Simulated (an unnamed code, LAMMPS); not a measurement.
**What do other settings change for free surface of ionic liquid triethylsulfonium formate with water at 260 K (81 atoms)?**

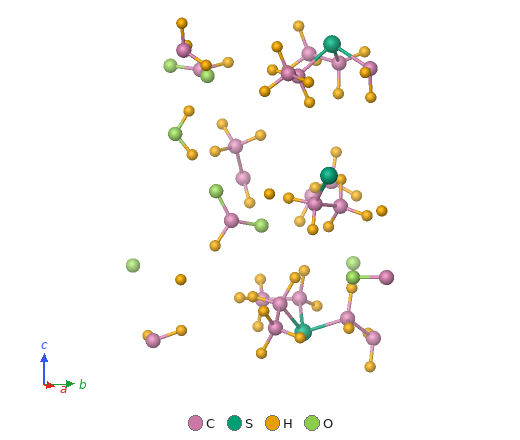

The cell (carbon pink, sulfur teal, hydrogen orange, oxygen green). Bonds to atoms that aren't drawn are left out. Some periodic images of atoms are drawn too.

The cell holds 81 atoms: 21 C, 3 S, 50 H and 7 O. Cell: a = 8.391 Å, b = 8.391 Å, c = 21.104 Å, α = 90.0°, β = 90.0°, γ = 90.0°. 3 triethylsulfonium, 3 formate, 1 H2O placed at random, at 1.08 g/cm³, as a film with 10 Å of vacuum; overlaps pushed apart, then 10 ps at 340 K with MMFF94 bonds, angles, torsions, charges and radii (Halgren, J. Comput. Chem. 17, 490 (1996)) in harmonic and 12-6 forms; SPC/E water (Berendsen, Grigera and Straatsma, J. Phys. Chem. 91, 6269 (1987)); charges of ions scaled by 0.8. Snapshot after 30 ps at 260 K and fixed volume. Vacuum lies along c.

Geometry: as in the input.

Reference run: Kohn-Sham DFT, PBE+D4, PAW (set soft_2), plane waves (unnamed code), cutoff 420 eV, Γ point, fixed occupations.

| Quantity | Value |
| --- | --- |
| r.m.s. force component | 0.8283 eV/Å |
| gap (highest filled to lowest empty level) | 2.114 eV |
| SCF cycles | 10 |
| time | 11 s on 4 threads of Arm Neoverse V2, shared host |

Q: Estimate how much each variant changes the results, and its time and memory.
- support functions medium
- functional PBEsol+D4
- isolated slab (cell lengthened by the program)
- functional LDA (no dispersion)
- dispersion D3(BJ)
- cutoff 350 eV
- cutoff 250 eV
- functional BLYP+D4
- hamiltonian.xc = "revpbe" and magnetization.spin_polarized = true

Each row is set against the plane-wave reference (Kohn-Sham DFT, PBE+D4, PAW (set soft_2), plane waves; r.m.s. force component 0.828 eV/Å). Energies are set beside the reference only for runs with its functional, potentials and electron count. Times are for 4 threads of Arm Neoverse V2, shared host. The reference's time includes ELF and grids, which some other runs skip.

```
                                                                run  Δ force, r.m.s. (meV/Å)  share of r.m.s. force (%)  Δ energy (meV/atom)  Δ gap (eV)  cycles     time  host memory (GiB)
                                                          reference                        -                          -                    -           -      10     11 s                1.2
                                           support functions medium                     6.05                      0.731                -3.69     -1.0e-4      18  1.9 min                3.1
                                               functional PBEsol+D4                      123                       14.8                    -       0.028      10    9.7 s                1.2
                     isolated slab (cell lengthened by the program)                     11.7                       1.42                0.233      -0.302      10     37 s                2.6
                                     functional LDA (no dispersion)                      245                       29.5                    -      0.0609      10    8.5 s                1.1
                                                  dispersion D3(BJ)                     2.65                      0.320                    -           0      10      9 s                1.2
                                                      cutoff 350 eV                     25.2                       3.04                 21.2      0.0031      10    8.2 s                1.0
                                                      cutoff 250 eV                      153                       18.5                  344       0.018      10    5.6 s               0.72
                                                 functional BLYP+D4                      126                       15.2                    -      0.0169      11     11 s                1.2
hamiltonian.xc = "revpbe" and magnetization.spin_polarized = true §                     60.5                       7.31                    -     -0.0266      12     11 s                1.5
```

§ No starting moments were typed, so this run doesn't test for magnetism.

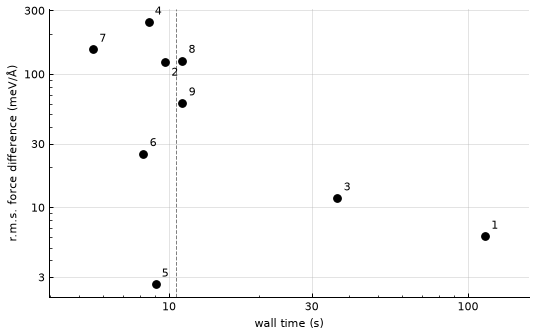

Force difference from the reference against wall time; the dashed line marks the reference's time. Points: 1 support functions medium; 2 functional PBEsol+D4; 3 isolated slab (cell lengthened by the program); 4 functional LDA (no dispersion); 5 dispersion D3(BJ); 6 cutoff 350 eV; 7 cutoff 250 eV; 8 functional BLYP+D4; 9 hamiltonian.xc = "revpbe" and magnetization.spin_polarized = true.

Among the changes of functional, dispersion, potentials or spin set against this reference that can be judged, functional LDA (no dispersion) moves the forces most, by 245 meV/Å r.m.s. (30 %). Left aside here: hamiltonian.xc = "revpbe" and magnetization.spin_polarized = true (61 meV/Å). Among numerical settings the force difference runs from 6.1 meV/Å (support functions medium) to 153 meV/Å (cutoff 250 eV). At 81 atoms the run with support functions medium takes roughly 11 times the time of plane waves (whose run also made extra analyses, so the like-for-like ratio is larger), in 18 SCF cycles against 10. In energy the support functions at preset levels lie below plane waves at 420 eV. Their grid holds more waves than that cutoff, so part of the difference is likely the reference's own basis error. 

[Logs are printed without paths, hosts, clocks, repeated set-up lines and the standing remarks that a program may print on its own settings, such as how far it seeks lower states.]

[Hosts, paths, dates, database ids (printed as entryN), source tags and the programs' standing remarks are cut or masked in the printed files.]

[The MMFF94 radii named for the starting cell were scaled by 0.96; in molecules described by MMFF94, hydrogen bound to N, O or S took a small fixed 12-6 site in their place.]
